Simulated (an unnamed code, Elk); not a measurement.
## LuTlTeSe (model structure): second-harmonic generation and kin

Aim: the second-order susceptibility of LuTlTeSe (model structure), which has no centre of inversion. The structure is a model built here, which may or may not match a known phase. It was built so: 1 of the 2 Te atoms of the cell replaced by Se in the R-3m structure of LuTlTe2. The cell is first relaxed with the unnamed code.

Program: Elk 11.2.3 (patched build). Level of theory: DFT, PBEsol, all-electron APW+lo, Dirac cores, scalar-relativistic bands, independent-particle optical response without local fields. Results are calculated unless marked as measured.

### 1. Starting point

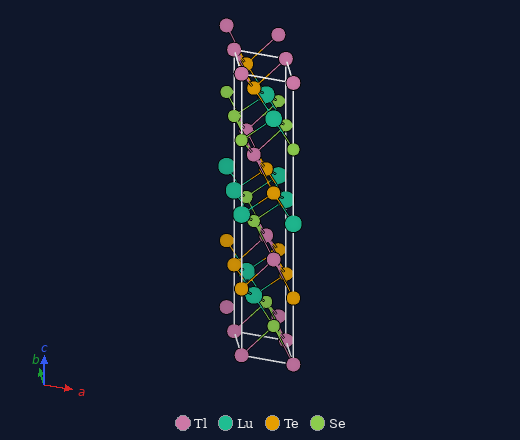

Start, viewed from a free direction; thallium pink, lutetium teal, tellurium orange, selenium green. 1×2×1 cells are drawn. This picture shows the conventional cell, with its axes. Bonds to atoms that aren't drawn are left out. Some periodic images of atoms are drawn too.

As a file:

```cif
data_structure
_symmetry_space_group_name_H-M 'R3m:H'
_symmetry_Int_Tables_number 160
_cell_length_a 4.2584
_cell_length_b 4.2584
_cell_length_c 23.7480
_cell_angle_alpha 90.000
_cell_angle_beta 90.000
_cell_angle_gamma 120.000
_cell_volume 372.95
loop_
_atom_site_label
_atom_site_type_symbol
_atom_site_symmetry_multiplicity
_atom_site_Wyckoff_symbol
_atom_site_fract_x
_atom_site_fract_y
_atom_site_fract_z
_atom_site_occupancy
Tl1 Tl 3 a 0.00000 0.00000 0.00000 1
Lu1 Lu 3 a 0.33333 0.66667 0.16667 1
Te1 Te 3 a 0.00000 0.00000 0.23600 1
Se1 Se 3 a 0.66667 0.33333 0.09733 1
```

### 2. Relaxation

Spectra hang on bond lengths, so the cell is first brought to its minimum.

This step: DFT, PBEsol, plane-wave PAW, default files, scalar-relativistic, relaxation (unnamed code).

input.yaml reads:

```yaml
crystal:
  lattice:
    - [2.12920797, 1.2292988, 7.91600688]
    - [-2.12920797, 1.2292988, 7.91600688]
    - [0.0, -2.45859759, 7.91600688]
  atoms:
    - { symbol: Tl, position: [0.0, 0.0, 0.0] }
    - { symbol: Lu, position: [0.5, 0.5, 0.5] }
    - { symbol: Te, position: [0.76399679, 0.76399679, 0.76399679] }
    - { symbol: Se, position: [0.23600321, 0.23600321, 0.23600321] }
kpoints:
  mp_grid: { grid: [6, 6, 6] }
scf:
  occupations: { method: fermi_dirac, width: 0.05 }
hamiltonian:
  xc: pbesol
output:
  forces: true
  stress: true
relax:
  f_tol: 0.02
  max_steps: 50
  cell: {}
```

The run is started by

```bash
$ dft run input.yaml --threads 2 --pin off --max-ram 5120MiB --backend cpu --events-out ev --progress --plain --runs-dir out
```

Numbers of over 12 decimals in the logs are rounded to 6 here.

The log of the run:

```text
[...]
cell:  # Å, volume = 117.4167 Å³
    - [2.081671, 1.201853, 7.821946]
    - [-2.081671, 1.201853, 7.821946]
    - [0, -2.403707, 7.821946]
  atoms:
    - { symbol: Tl, position: [-0.00227806, -0.00227806, -0.00227806] }
    - { symbol: Lu, position: [0.505809, 0.505809, 0.505809] }
    - { symbol: Te, position: [0.762273, 0.762273, 0.762273] }
    - { symbol: Se, position: [0.234196, 0.234196, 0.234196] }
[key lines of the parts left out:]
SCF converged after 8 iterations
Free energy (F): -38237.346387 eV
Fermi energy:    10.557110 eV
P = ⅓ Tr σ = -0.0095 GPa (-0.095 kbar)
```

Elapsed: 60 s, on 2 threads of Arm Neoverse V2, shared host; peak memory 0.49 GiB.

The steps of the relaxation:

```
step  energy less that of the first step (eV)  largest force component (eV/Å)  pressure (GPa)  volume (Å³)
   1                                   0.0000                          1.4541           -2.11       124.32
   2                                  -0.1571                          0.6169           -0.81       120.07
   3                                  -0.1879                          0.0347           -0.40       118.65
   4                                  -0.1894                          0.0106           -0.24       118.09
   5                                  -0.1903                          0.0082            0.00       117.42
  6*                                  -0.1891                          0.0080           -0.01       117.42
```

Relaxation steps marked * repeat the geometry before them on a plane-wave basis chosen anew for their cell, so energy and pressure can jump there.

Forces are held to the 6 operations that the run works with; a distortion that breaks them can't arise in this run.

```
conventional cell, symmetrised  before   after  change
                         a (Å)   4.258   4.163  -2.2 %
                         b (Å)   4.258   4.163  -2.2 %
                         c (Å)  23.748  23.466  -1.2 %
              volume (Å³/atom)   31.08   29.35  -5.6 %
```

The atoms that moved most (Å, as changes of fractional coordinates times the final cell):

```
atom     dx     dy      dz  length
 Lu2  0.000  0.000   0.136   0.136
 Tl1  0.000  0.000  -0.053   0.053
 Se4  0.000  0.000  -0.042   0.042
 Te3  0.000  0.000  -0.040   0.040
```

Final coordinates:

```cif
data_structure
_symmetry_space_group_name_H-M 'P 1'
_symmetry_Int_Tables_number 1
_cell_length_a 8.1829
_cell_length_b 8.1829
_cell_length_c 8.1829
_cell_angle_alpha 29.475
_cell_angle_beta 29.475
_cell_angle_gamma 29.475
_cell_volume 117.42
loop_
_atom_site_label
_atom_site_type_symbol
_atom_site_fract_x
_atom_site_fract_y
_atom_site_fract_z
_atom_site_occupancy
Tl1 Tl 0.99772 0.99772 0.99772 1
Lu2 Lu 0.50581 0.50581 0.50581 1
Te3 Te 0.76227 0.76227 0.76227 1
Se4 Se 0.23420 0.23420 0.23420 1
```

The relaxation ends with a largest force component of 0.0080 eV/Å and a pressure of -0.01 GPa.

### 3. Ground state

The self-consistent density comes first; it also tells whether there is a gap, which decides the occupations and the need for a Drude term.

This step: DFT, PBEsol, all-electron APW+lo, Dirac cores, scalar-relativistic bands, ground state (Elk 11.2.3 (patched build)).

elk.in reads:

```
tasks
  0
  120

xctype
  22

nempty
  8

lorbcnd
  .true.

rgkmax
  7.0

swidth
  0.0018375

maxscl
  100

epsengy
  1e-05

sppath
  './'

avec
  3.9337885268 2.2711738679 14.7813360692
  -3.9337885268 2.2711738679 14.7813360692
  0.0000000000 -4.5423477266 14.7813360707

atoms
  4
  'Tl.in'
  1
  0.9977219419 0.9977219419 0.9977219419   0.000 0.000 0.000
  'Lu.in'
  1
  0.5058093038 0.5058093038 0.5058093038   0.000 0.000 0.000
  'Te.in'
  1
  0.7622730340 0.7622730340 0.7622730340   0.000 0.000 0.000
  'Se.in'
  1
  0.2341957203 0.2341957203 0.2341957203   0.000 0.000 0.000

ngridk
  6 6 6

vkloff
  0.2500 0.5000 0.6250
```

The run is started by

```bash
$ OMP_NUM_THREADS=2 elk
```

The log of the run:

```text
┌─────────────────────────┐
│ Elk code version 11.2.3 │
└─────────────────────────┘

All units are atomic (Hartree, Bohr, etc.)

┌─────────────────────────────────────────────────┐
│ Ground-state run starting from atomic densities │
└─────────────────────────────────────────────────┘

Lattice vectors :
   3.933788527       2.271173868       14.78133607
  -3.933788527       2.271173868       14.78133607
   0.000000000      -4.542347727       14.78133607

Reciprocal lattice vectors :
  0.7986175749      0.4610820719      0.1416918668
[...]
species : 1 (Tl)
[...]
species : 2 (Lu)
[...]
species : 3 (Te)
   atom 1                    :    50.08026740     (  0.4091195730E-03)
  species : 4 (Se)
   atom 1                    :    32.55190558     (  0.5920140893E-04)
 total in muffin-tins        :    231.3177317
 total calculated charge     :    237.9977210
 total charge                :    238.0000000
 error                       :   0.2278997049E-02

┌──────────────────────────────┐
│ Self-consistent loop stopped │
└──────────────────────────────┘

Warning : core states of species 3 leak from the muffin-tin :   0.4091195730E-03

Wrote STATE.OUT
[key lines of the parts left out:]
total energy                :     -44082.524177859
```

Read-outs, printed or worked out from the files:

```
total energy           : -44083 Ha
Fermi energy           : 5.658 eV
DOS at the Fermi level : 3.82e-4 states/eV/cell
gap on the k-mesh      : 0.7871 eV
direct gap on the mesh : 1.851 eV
```

There is a gap, 0.79 eV on this mesh (points off the mesh can give less).

### 4. Independent particles

The spectrum is a sum over vertical transitions between filled and empty bands at the fixed density, so many empty bands are needed.

This step: DFT, PBEsol, all-electron APW+lo, Dirac cores, scalar-relativistic bands, independent-particle optical response without local fields (Elk 11.2.3 (patched build)).

elk.in: that of step 3 with these lines changed.

```diff
@@ -1,4 +1,7 @@
 tasks
-  0
-  120
+  121
+
+optcomp
+  1 1
+  3 3
 
@@ -17,9 +20,7 @@
 swidth
-  0.0018375
+  0.0036749
 
-maxscl
-  100
-
-epsengy
-  1e-05
+wplot
+  400 100 0
+  0.0 0.73499
```

The run is started by

```bash
$ OMP_NUM_THREADS=2 elk
```

The log of the run:

```text
┌─────────────────────────────────┐
│ Elk code version 11.2.3 started │
└─────────────────────────────────┘

Info(readinput): the functional depends on the density's gradient
 muffin-tin radial points multiplied by    2.00000
 (not where nrmtscf is given)

┌────────────────────┐
│ Current task : 121 │
└────────────────────┘

Info(findsymcrys): atomic basis shift (lattice) :
  0.2278058100E-02  0.2278058100E-02  0.2278058100E-02
See GEOMETRY.OUT for new atomic positions

Info(dielectric):
 dielectric tensor written to EPSILON_ij.OUT
 optical conductivity written to SIGMA_ij.OUT
 for components
  i = 1, j = 1
  i = 3, j = 3

┌──────────────────┐
│ Elk code stopped │
└──────────────────┘
```

This step gave:

```
electronic dielectric constant ε∞, mean over x, y and z (by symmetry where fewer were run) : 10.80
```

The Im ε has structure finer than the step of the table below, so its rows give means over 1 eV, whole bins alone (the curve runs from 0 to 18.3 eV). Peaks (eV: height): E ∥ x 2.7: 20.7, 3.8: 16.6; E ∥ z 3.6: 27.7.

Sum at mesh points, not converged in k; values under the direct gap are tails of Lorentzian lines. The Im ε by photon energy; means over each step:

```
photon energy (eV)  E ∥ x  E ∥ z
                 1  0.197  0.197
                 2   2.27   1.76
                 3   13.8   14.9
                 4   15.5   21.9
                 5   10.4   11.1
                 6   4.89   4.13
                 7   3.83   2.02
                 8   3.86   1.78
                 9   2.62   2.13
                10   1.86   2.22
                11   1.36   1.63
                12   1.09  0.993
                13   1.03  0.903
                14  0.888   1.01
                15  0.722  0.823
                16  0.436  0.435
                17  0.399  0.339
```

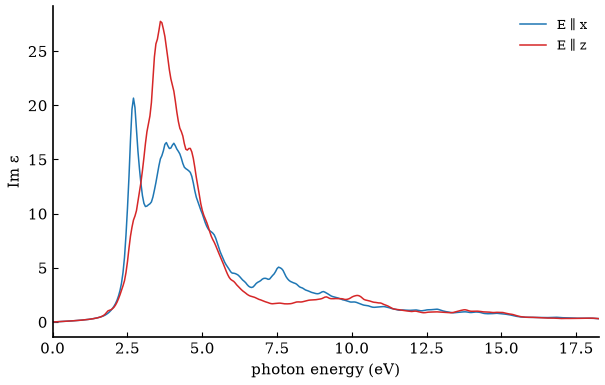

Im ε, plotted against photon energy.

### 5. Second-harmonic generation

χ(2) couples two photons to one and vanishes in a crystal with a centre of inversion.

This step: DFT, PBEsol, all-electron APW+lo, Dirac cores, scalar-relativistic bands, independent-particle second-harmonic generation (Elk 11.2.3 (patched build)).

elk.in: that of step 4 with these lines changed.

```diff
@@ -1,7 +1,9 @@
 tasks
-  121
+  125
 
 optcomp
-  1 1
-  3 3
+  1 1 2
+  1 1 3
+  3 1 1
+  3 3 3
 
@@ -23,4 +25,4 @@
 wplot
-  400 100 0
-  0.0 0.73499
+  240 100 0
+  0.0 0.2205
```

The run is started by

```bash
$ OMP_NUM_THREADS=2 elk
```

The log of the run:

```text
┌─────────────────────────────────┐
│ Elk code version 11.2.3 started │
└─────────────────────────────────┘

Info(readinput): the functional depends on the density's gradient
 muffin-tin radial points multiplied by    2.00000
 (not where nrmtscf is given)

Info(elk): several copies of Elk may be running in this path
(this could be intentional, or result from a previous crash,
 or arise from an incorrect MPI compilation)

┌────────────────────┐
│ Current task : 125 │
└────────────────────┘

Info(findsymcrys): atomic basis shift (lattice) :
  0.2278058100E-02  0.2278058100E-02  0.2278058100E-02
See GEOMETRY.OUT for new atomic positions

Info(nonlinopt):
 Following the convention in Phys. Rev. B 48, 11705 (1993) and
 Phys. Rev. B 53, 10751 (1996), the second-order response
 functions χ_II(-2ω;ω,ω), η_II(-2ω;ω,ω) and i/2ω σ_II(-2ω;ω,ω)
 were written to the files CHI_II_2WWW_abc.OUT,
 ETA_II_2WWW_abc.OUT and SIGMA_II_2WWW_abc.OUT, respectively

 The total second-order response function χ(-2ω;ω,ω) was
 written to the file CHI_2WWW_abc.OUT

 This was done for Cartesian components :
  a = 1, b = 1, c = 2
  a = 1, b = 1, c = 3
  a = 3, b = 1, c = 1
  a = 3, b = 3, c = 3

┌──────────────────┐
│ Elk code stopped │
└──────────────────┘
```

Read-outs, printed or worked out from the files:

- largest chi(2) component at low energy: 71.96 pm/V
- largest chi(2) at a resonance: 1420 pm/V

Sum at mesh points, not converged in k. |χ(2)(−2ω;ω,ω)| against pump photon energy:

```
pump photon energy (eV)  xxy (pm/V)  xxz (pm/V)  zxx (pm/V)  zzz (pm/V)
                    0.5         104        82.1        86.1        70.3
                    1.0         375         222         160         215
                    1.5        1268         720         503         375
                    2.0         701         367         327         383
                    2.5         284         215        46.2         457
                    3.0         155         247        85.7         218
                    3.5        38.9         194         124         212
                    4.0        54.7        83.2         161        84.6
                    4.5        89.9        65.0         121         128
                    5.0        64.1        14.6        73.7        67.6
                    5.5        34.9        19.0        49.6        77.0
```

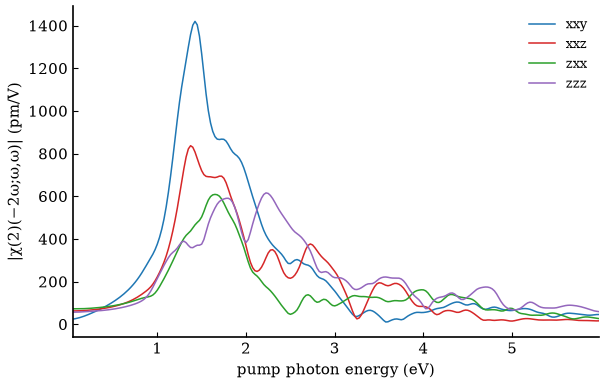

|χ(2)(−2ω;ω,ω)| against pump photon energy.

### 6. Outcome

```yaml
electronic_dielectric_constant_eps_infinity_mean_over_x_y_and_z_by_symmetry_where_fewer_were_run_independent_particles: 10.8
largest_chi_2_component_at_low_energy_second_harmonic_generation_zxx: 72.0 pm/V
```

**Reading.** The largest component at low energy is 72.0 pm/V; the highest resonance of the components run reaches 1420 pm/V on the program's fine grid, a height that hangs on mesh and broadening. Excitons and phonon-assisted transitions are missing, and so are local fields; PBEsol gaps are as a rule too small, which pulls the onset down and ε∞ up, while the missing spin-orbit coupling works the other way with such heavy atoms. Spin-orbit coupling is left out although heavy atoms are present. The curves end at 18 eV, about where the summed bands run out. In the base run the sum runs over mesh points 0.29 Å⁻¹ apart with no interpolation, so peaks are partly noise of the mesh and static values carry its error. The mesh is shifted off Γ, so gaps read from it can miss the band edges. These are independent-particle sums without local fields or excitons, and a gap that is too small makes χ(2) too large. The shifted mesh holds no −k partners, which leaves spurious terms in χ(2) at low energy. Second-order sums converge slowly in k, and this mesh is coarse, so single components can be off by a large factor. Besides steps told in other documents, this task had 3 steps that ran out of time; those not told in a step above aren't shown.

[Machine, clock and banner lines and Python warnings are left out of the logs.]

[Logs are printed without paths, hosts, clocks, repeated set-up lines and the standing remarks that a program may print on its own settings, such as how far it seeks lower states.]

[Hosts, paths, dates, database ids (printed as entryN), source tags and the programs' standing remarks are cut or masked in the printed files.]
